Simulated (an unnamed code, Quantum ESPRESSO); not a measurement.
# Polarisability and absorbance of two-dimensional MoS2

Aim: how much light one layer of MoS2 absorbs, and at which energies. The cell is first relaxed with the unnamed code.

Calculated with Quantum ESPRESSO 7.5; DFT, PBE, plane waves with norm-conserving potentials (PseudoDojo), scalar-relativistic, independent-particle optical response without local fields and without the non-local commutator.

## Step 1: Starting point

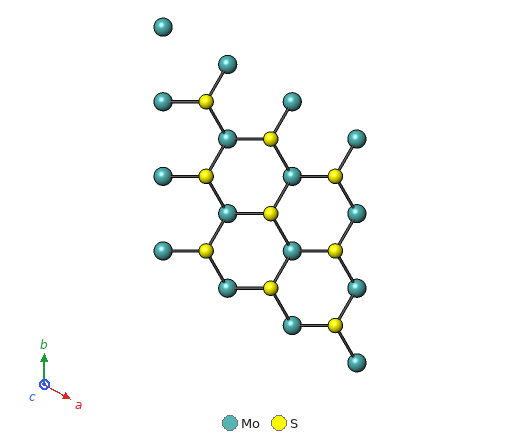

The starting structure, seen from above (molybdenum teal, sulfur yellow). 3×3×1 cells are drawn. Bonds to atoms that aren't drawn are left out. Some periodic images of atoms are drawn too.

The cell holds 3 atoms: 1 Mo and 2 S. Its edges and angles: a = 3.169 Å, b = 3.169 Å, c = 30.061 Å, α = 90.0°, β = 90.0°, γ = 120.0°. It derives from MoS2. One layer cut from layered MoS2. Vacuum lies along c. The height across the vacuum is the one that the program set for its solve, not the one typed.

## Step 2: Relaxation

The structure was built or cut out here, so it is relaxed before any spectrum is computed.

This step: DFT, PBE, plane-wave PAW, default files, scalar-relativistic, relaxation (unnamed code).

Input file input.yaml:

```yaml
crystal:
  lattice:
    - [3.1689999973, 0.0, 0.0]
    - [-1.5844999987, 2.7444345023, 0.0]
    - [0.0, 0.0, 19.130296]
  atoms:
    - { symbol: Mo, position: [0.0, 0.0, 0.5] }
    - { symbol: S, position: [0.6666666667, 0.3333333333, 0.41818485] }
    - { symbol: S, position: [0.6666666667, 0.3333333333, 0.58181515] }
  periodic: [true, true, false]
kpoints:
  mp_grid: { grid: [8, 8, 1] }
scf:
  occupations: { method: fermi_dirac, width: 0.05 }
hamiltonian:
  xc: pbe
output:
  forces: true
  stress: true
relax:
  f_tol: 0.02
  max_steps: 50
  cell: {}
```

Command:

```bash
$ dft run input.yaml --threads 4 --pin off --max-ram 8192MiB --backend cpu --events-out ev --progress --plain --runs-dir out
```

Numbers of over 12 decimals in the logs are rounded to 6 here.

The log of the run:

```text
Warning: crystal.periodic: the lattice vector that does not repeat stood 0.000° off the slab's normal, 19.130 Å along it as the deck builds it. The run solves the slab on a vector along the normal, 30.061 Å long, with every atom where it was (on the deck's vector they left 16.00 Å outside them, and the widest stretch free of ions among them is 1.57 Å). A fractional position that the run reports is one of the run's ce [...]
crystal.periodic: the lattice vector that does not repeat stood 0.000° off the slab's normal, 19.130 Å along it as the deck builds it. The run solves the slab on a vector along the normal, 30.061 Å long, with every atom where it was (on the deck's vector they left 16.00 Å outside them, and the widest stretch free of ions among them is 1.57 Å). A fractional position that the run reports is one of the run's cell, which [...]
Engine: dft, aarch64-unknown-linux-gnu
Pseudopotentials: kind: paw
Pseudopotential: Mo, paw, valence charge 14, recommended cutoff 420 eV (normal), Mo.paw
Pseudopotential: S, paw, valence charge 6, recommended cutoff 420 eV (normal), S.paw
Functional definition: PBE
  parameter kappa = 0.804
  parameter beta = 0.066725
  exchange = pbe_x(kappa = kappa, mu = beta*pi^2/3)
  correlation = pbe_c(beta = beta)
Crystal: 3 atoms, lattice volume = 261.440 Å³
Basis set: ecut = 420 eV, 5093 PW (Γ), exchange–correlation on 48×48×432 points (8 copies of the dense FFT grid, shifted against one another)
Bands: 17, of which v1, the nominal top of the filled ones, is band 13 counted from 1 (12 counted from 0)
Symmetry: 12 space group operations
Space group: P-6m2 (ITA 187), of the structure as read, at distance tolerance 6.4e-5 Å
k-points: 10 of 64 (time reversal used)
Non-local potential: Mo, projectors of the file, l = 0: 3, l = 1: 2, l = 2: 2, l = 3: 1
Non-local potential: S, projectors of the file, l = 0: 2, l = 1: 2, l = 2: 2
PAW form: soft (Blöchl's): semilocal exchange-correlation on the pseudo side does not see the compensation charge
PAW one-centre angular grid: Mo, 590 points (default); XC on 64 Gauss nodes
PAW one-centre angular grid: S, 110 points (default); XC on 64 Gauss nodes
Initial density: superposition of atomic densities (neutral atoms: chi_scale 0, normalization atom), corrected by the library's trained network
Initial wavefunctions: pseudopotential atomic-orbital guess
Functional: x = pbe(κ = 0.804, μ = 0.219515), c = pbe(β = 0.066725)
SCF iter   1: F=—  HF=-6762.804458 eV  |F-HF|=—  |Δ(HF+E_count)|=         —  Δρ=2.48e-3  dr2=5.33e-3  ethr=1.77e-3  ⟨swp⟩=14.1  Hψ=1679  notcnv=0
preconditioner: auto → none  [insulator: Δε(μ)=1.925 eV  Ē_g=8.063 eV  σ=0.050 eV  W_gap=1.00  n_scr=16 (ndim 8)  ℏωp=9.7 eV  f_vac=0.766  D(μ)=0.00/eV (n_scr^D=0)  ε∞_Penn≈2.5]
SCF iter   2: F=—  HF=-6762.811691 eV  |F-HF|=—  |Δ(HF+E_count)|=   7.23e-3  Δρ=1.62e-3  dr2=9.24e-3  ethr=2.05e-5  ⟨swp⟩=3.4  Hψ=534  notcnv=0
SCF iter   3: F=—  HF=-6762.813199 eV  |F-HF|=—  |Δ(HF+E_count)|=   1.51e-3  Δρ=1.35e-3  dr2=9.24e-3  ethr=2.05e-5  ⟨swp⟩=3.2  Hψ=375  notcnv=0
SCF iter   4: F=—  HF=-6762.812805 eV  |F-HF|=—  |Δ(HF+E_count)|=   3.94e-4  Δρ=6.45e-4  dr2=4.45e-4  ethr=2.05e-5  ⟨swp⟩=2.1  Hψ=214  notcnv=0
SCF iter   5: F=—  HF=-6762.813457 eV  |F-HF|=—  |Δ(HF+E_count)|=   6.52e-4  Δρ=7.60e-5  dr2=1.68e-5  ethr=1.71e-6  ⟨swp⟩=3.1  Hψ=352  notcnv=0
SCF iter   6: F=—  HF=-6762.813459 eV  |F-HF|=—  |Δ(HF+E_count)|=   1.96e-6  Δρ=1.61e-5  dr2=2.35e-7  ethr=6.46e-8  ⟨swp⟩=3.4  Hψ=361  notcnv=0
SCF iter   7: F=-6762.813459 eV  HF=-6762.813459 eV  |F-HF|=3.52e-8  |Δ(HF+E_count)|=   4.63e-7  Δρ=4.46e-6  dr2=7.84e-8  ethr=3.85e-10  ⟨swp⟩=8.1  Hψ=918  notcnv=0
SCF 1 converged in 7 iterations: F = -6762.813459 eV  dr2 = 7.84e-8
  greatest PAW one-centre occupation: 0.998 electrons in one spin orbital (limit 2), on the Mo atom at site 0 (counted from 0), in its partial waves of l = 0
relax step   1: F+E_penalty+E_count = -6762.81345949 eV  Δ(F+E_penalty+E_count) = +0.000e0 eV  max|allowed force component| = 5.207e-2 eV/Å  Δτ_max = 0.0000 Å  P = +0.926 N/m  Ω = 261.440 Å³  fix = [c, alpha, beta]  reactions: c +0.000 N/m  (7 SCF iters, dr2 threshold 1.00e-7 eV, accepted)
Crystal: 3 atoms, lattice volume = 264.796 Å³
Basis set: ecut = 420 eV, 5249 PW (Γ), exchange–correlation on 48×48×432 points (8 copies of the dense FFT grid, shifted against one another)
Initial density: handed on by an earlier stage of this run
Initial wavefunctions: those handed on with the density
iter 1 solved again at ethr=5.08e-6 eV; its pass at ethr=3.10e-3 eV (dr2=1.32e-3 eV) is discarded
SCF iter   1: F=—  HF=-6762.815665 eV  |F-HF|=—  |Δ(HF+E_count)|=         —  Δρ=4.19e-4  dr2=1.06e-3  ethr=5.08e-6  ⟨swp⟩=4.2  Hψ=1666  notcnv=0
preconditioner: auto → none  [insulator: Δε(μ)=1.797 eV  Ē_g=8.017 eV  σ=0.050 eV  W_gap=1.00  n_scr=16 (ndim 8)  ℏωp=9.7 eV  f_vac=0.767  D(μ)=0.00/eV (n_scr^D=0)  ε∞_Penn≈2.5]
SCF iter   2: F=—  HF=-6762.815700 eV  |F-HF|=—  |Δ(HF+E_count)|=   3.56e-5  Δρ=4.70e-4  dr2=2.04e-3  ethr=4.09e-6  ⟨swp⟩=3.1  Hψ=311  notcnv=0
SCF iter   3: F=—  HF=-6762.815457 eV  |F-HF|=—  |Δ(HF+E_count)|=   2.44e-4  Δρ=2.25e-4  dr2=2.92e-4  ethr=4.09e-6  ⟨swp⟩=2.6  Hψ=267  notcnv=0
SCF iter   4: F=—  HF=-6762.815406 eV  |F-HF|=—  |Δ(HF+E_count)|=   5.02e-5  Δρ=1.06e-4  dr2=2.81e-5  ethr=1.12e-6  ⟨swp⟩=2.0  Hψ=220  notcnv=0
SCF iter   5: F=—  HF=-6762.815411 eV  |F-HF|=—  |Δ(HF+E_count)|=   4.94e-6  Δρ=3.09e-5  dr2=7.24e-6  ethr=1.08e-7  ⟨swp⟩=3.4  Hψ=357  notcnv=0
SCF iter   6: F=—  HF=-6762.815411 eV  |F-HF|=—  |Δ(HF+E_count)|=   6.77e-7  Δρ=1.81e-5  dr2=2.18e-6  ethr=2.79e-8  ⟨swp⟩=1.9  Hψ=217  notcnv=0
SCF iter   7: F=-6762.815410 eV  HF=-6762.815411 eV  |F-HF|=2.91e-8  |Δ(HF+E_count)|=   2.06e-7  Δρ=2.56e-6  dr2=3.61e-8  ethr=1.15e-9  ⟨swp⟩=5.6  Hψ=943  notcnv=0
SCF 2 converged in 7 iterations: F = -6762.815410 eV  dr2 = 3.61e-8
relax step   2: F+E_penalty+E_count = -6762.81541048 eV  Δ(F+E_penalty+E_count) = -1.951e-3 eV  max|allowed force component| = 4.928e-2 eV/Å  Δτ_max = 0.0066 Å  P = -0.142 N/m  Ω = 264.796 Å³  energy of the carried Pulay correction = -7.480e-5 eV  fix = [c, alpha, beta]  reactions: c -0.000 N/m  (7 SCF iters, dr2 threshold 3.00e-7 eV, accepted)
Crystal: 3 atoms, lattice volume = 264.036 Å³
Basis set: ecut = 420 eV, 5237 PW (Γ), exchange–correlation on 48×48×432 points (8 copies of the dense FFT grid, shifted against one another)
iter 1 solved again at ethr=4.42e-7 eV; its pass at ethr=3.10e-3 eV (dr2=1.15e-4 eV) is discarded
SCF iter   1: F=—  HF=-6762.815735 eV  |F-HF|=—  |Δ(HF+E_count)|=         —  Δρ=2.06e-4  dr2=1.06e-4  ethr=4.42e-7  ⟨swp⟩=4.3  Hψ=1606  notcnv=0
preconditioner: auto → none  [insulator: Δε(μ)=1.842 eV  Ē_g=8.016 eV  σ=0.050 eV  W_gap=1.00  n_scr=16 (ndim 8)  ℏωp=9.7 eV  f_vac=0.767  D(μ)=0.00/eV (n_scr^D=0)  ε∞_Penn≈2.5]
SCF iter   2: F=—  HF=-6762.815719 eV  |F-HF|=—  |Δ(HF+E_count)|=   1.61e-5  Δρ=1.23e-4  dr2=7.10e-5  ethr=4.09e-7  ⟨swp⟩=3.3  Hψ=338  notcnv=0
SCF iter   3: F=—  HF=-6762.815723 eV  |F-HF|=—  |Δ(HF+E_count)|=   4.30e-6  Δρ=1.24e-4  dr2=1.11e-4  ethr=2.73e-7  ⟨swp⟩=3.0  Hψ=336  notcnv=0
SCF iter   4: F=—  HF=-6762.815709 eV  |F-HF|=—  |Δ(HF+E_count)|=   1.48e-5  Δρ=3.40e-5  dr2=1.53e-6  ethr=2.73e-7  ⟨swp⟩=2.6  Hψ=240  notcnv=0
SCF iter   5: F=-6762.815709 eV  HF=-6762.815709 eV  |F-HF|=4.36e-8  |Δ(HF+E_count)|=   1.25e-7  Δρ=7.03e-6  dr2=9.51e-8  ethr=5.84e-10  ⟨swp⟩=5.9  Hψ=1072  notcnv=0
SCF 3 converged in 5 iterations: F = -6762.815709 eV  dr2 = 9.51e-8
relax step   3: F+E_penalty+E_count = -6762.81570875 eV  Δ(F+E_penalty+E_count) = -2.983e-4 eV  max|allowed force component| = 2.635e-2 eV/Å  Δτ_max = 0.0056 Å  P = -0.052 N/m  Ω = 264.036 Å³  energy of the carried Pulay correction = -5.795e-5 eV  fix = [c, alpha, beta]  reactions: c -0.000 N/m  (5 SCF iters, dr2 threshold 1.52e-7 eV, accepted)
[...]
relax step   4: F+E_penalty+E_count = -6762.81574595 eV  Δ(F+E_penalty+E_count) = -3.720e-5 eV  max|allowed force component| = 1.425e-4 eV/Å  Δτ_max = 0.0014 Å  P = -0.001 N/m  Ω = 264.034 Å³  energy of the carried Pulay correction = -5.789e-5 eV  fix = [c, alpha, beta]  reactions: c -0.000 N/m  (5 SCF iters, dr2 threshold 4.34e-8 eV, accepted)
Initial wavefunctions: pseudopotential atomic-orbital guess (no wavefunctions were taken with the density)
iter 1 solved again at ethr=1.52e-7 eV; its pass at ethr=3.10e-3 eV (dr2=3.96e-5 eV) is discarded
SCF iter   1: F=—  HF=-6762.815569 eV  |F-HF|=—  |Δ(HF+E_count)|=         —  Δρ=2.40e-5  dr2=4.38e-8  ethr=1.52e-7  ⟨swp⟩=6.6  Hψ=2576  notcnv=0
preconditioner: auto → none  [insulator: Δε(μ)=1.835 eV  Ē_g=8.020 eV  σ=0.050 eV  W_gap=1.00  n_scr=16 (ndim 8)  ℏωp=9.7 eV  f_vac=0.767  D(μ)=0.00/eV (n_scr^D=0)  ε∞_Penn≈2.5]
SCF iter   2: F=—  HF=-6762.815710 eV  |F-HF|=—  |Δ(HF+E_count)|=   1.41e-4  Δρ=1.19e-5  dr2=1.27e-8  ethr=1.69e-10  ⟨swp⟩=4.5  Hψ=522  notcnv=0
SCF iter   3: F=—  HF=-6762.815798 eV  |F-HF|=—  |Δ(HF+E_count)|=   8.82e-5  Δρ=3.99e-6  dr2=9.99e-8  ethr=4.90e-11  ⟨swp⟩=3.8  Hψ=388  notcnv=0  recentre
SCF iter   4: F=—  HF=-6762.815803 eV  |F-HF|=—  |Δ(HF+E_count)|=   4.54e-6  Δρ=6.02e-7  dr2=1.56e-9  ethr=4.90e-11  ⟨swp⟩=4.0  Hψ=415  notcnv=0
SCF iter   5: F=—  HF=-6762.815803 eV  |F-HF|=—  |Δ(HF+E_count)|=   6.99e-7  Δρ=2.51e-7  dr2=5.23e-11  ethr=5.99e-12  ⟨swp⟩=3.1  Hψ=306  notcnv=0
SCF iter   6: F=-6762.815804 eV  HF=-6762.815804 eV  |F-HF|=2.49e-9  |Δ(HF+E_count)|=   3.17e-7  Δρ=3.88e-8  dr2=1.10e-11  ethr=1.00e-12  ⟨swp⟩=11.0  Hψ=1212  notcnv=0
SCF 5 converged in 6 iterations: F = -6762.815804 eV  dr2 = 1.10e-11
relax step   5: F+E_penalty+E_count = -6762.81580361 eV  Δ(F+E_penalty+E_count) = -5.766e-5 eV  max|allowed force component| = 1.706e-4 eV/Å  Δτ_max = 0.0000 Å  P = -0.001 N/m  Ω = 264.034 Å³  fix = [c, alpha, beta]  reactions: c -0.000 N/m  stress off target by 1.01e-3 N/m on what of the cell is left free  SCF on the basis re-selected at this cell (its energy is not comparable with the rows above)  (6 SCF iters)
basis re-selected at this cell: Δ(F+E_penalty+E_count) = -5.766e-5 eV, ΔP = -0.000 N/m vs the last step (what re-selecting the basis moved, of the pressure what is left beyond the Pulay correction that the steps carried, after the strain that the cell walked since its last selection, with what the two solves' SCF thresholds leave and, on support functions, any second-order correction that the steps lacked; it is no m [...]
SCF converged after 6 iterations
Free energy (F): -6762.815804 eV
Harris-Foulkes:  -6762.815804 eV  (|F-HF|=2.49e-9)
Internal energy: -6762.815804 eV  (E = F + TS)
E sigma→0 (E₀):  -6762.815804 eV
Fermi energy:    -5.056690 eV
--- Per-component energies (eV) ---
  E_band       = -576.066141
  E_kinetic    = 654.895501
  E_local      = -44181.166388  (includes V_loc(G=0)·N_el)
  E_nonlocal   = 199.060874
  E_hartree    = 21654.377682
  E_xc         = -378.034789
  E_vxc        = -404.343714  (∫ρ·V_xc dr)
  E_paw        = -4401.470598  (= ΣΔE_a)
  E_vpaw       = -153.267750  (= ΣTr[D̂ρ^β])
  E_aug_tail   = 0.000042  (compensation charges beyond the density's cutoff)
  E_ewald      = 19689.521872
  E_smearing   = -0.000000  (= −TS)
  E_closure    = -0.000000  (closes the sum)
  Σ components = -6762.815804   (vs F -6762.815804, Δ=0.00e0)
--- Forces (eV/Å), atoms counted from 1 ---
  atom   1  Mo     0.00000000    -0.00000000     0.00000000
  atom   2  S     -0.00000000    -0.00000000     0.00017061
  atom   3  S      0.00000000    -0.00000000    -0.00017061
  max |Σ_I F_I| component: 9.71e-17 eV/Å
--- 2D stress c σ (N/m, compression-positive) ---
       -0.001008      -0.000000      -0.000000
       -0.000000      -0.001008      -0.000000
       -0.000000      -0.000000      -0.000000
  P = ½ c Tr σ = -0.0010 N/m
--- Relaxed structure (4 steps of the walk, 4 accepted, 1 SCFs on fresh bases) ---
  F+E_penalty+E_count = -6762.81580361 eV   max|allowed force component| = 1.706e-4 eV/Å   (the final SCF, on the basis selected at the relaxed cell)
  cell:  # Å, volume = 264.0338 Å³
    - [3.184679, 2.9010363886491383e-11, 0]
    - [-1.592339, 2.758013, 0]
    - [0, 0, 30.060592]
  atoms:
    - { symbol: Mo, position: [-4.1119371285046014e-17, 0, 0.318196] }
    - { symbol: S, position: [0.666667, 0.333333, 0.266210] }
    - { symbol: S, position: [0.666667, 0.333333, 0.370181] }
```

It took 5.5 s on 4 threads of Arm Neoverse V1, shared host; peak memory 0.48 GiB; 20 s of CPU time.

With the open boundary the program solves in a cell lengthened to 30.1 Å along the normal; volumes below are of that cell.

Step by step:

```tsv
step	energy less that of the first step (eV)	largest force component (eV/Å)	volume (Å³)
1	0.0000	0.0521	261.44
2	-0.0020	0.0493	264.80
3	-0.0023	0.0264	264.04
4	-0.0023	0.0001	264.03
5*	-0.0023	0.0002	264.03
```

Relaxation steps marked * repeat the geometry before them on a plane-wave basis chosen anew for their cell, so energy and pressure can jump there.

Forces are held to the 12 operations that the run works with; a distortion that breaks them can't arise in this run.

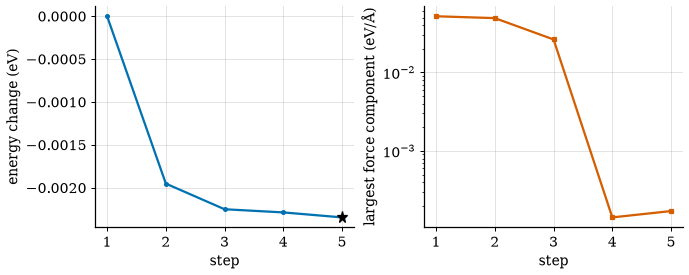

Energy and largest force along the relaxation. Stars mark steps on a basis chosen anew.

```tsv
cell as run	before	after	change
a (Å)	3.169	3.185	+0.5 %
b (Å)	3.169	3.185	+0.5 %
```

Final coordinates:

```xyz
3
Lattice="3.1847 0.0000 0.0000 -1.5923 2.7580 0.0000 0.0000 0.0000 30.0606" Properties=species:S:1:pos:R:3
Mo    0.0000    0.0000    9.5651
S     1.5923    0.9193    8.0024
S     1.5923    0.9193   11.1279
```

The relaxation ends with a largest force component of 1.7e-4 eV/Å.

(Part 1 of 4 ends here.)

[Machine, clock, banner and «Message from routine» lines are left out of the logs.]

[Logs are printed without paths, hosts, clocks, repeated set-up lines and the standing remarks that a program may print on its own settings, such as how far it seeks lower states.]

[Hosts, paths, dates, database ids (printed as entryN), source tags and the programs' standing remarks are cut or masked in the printed files.]
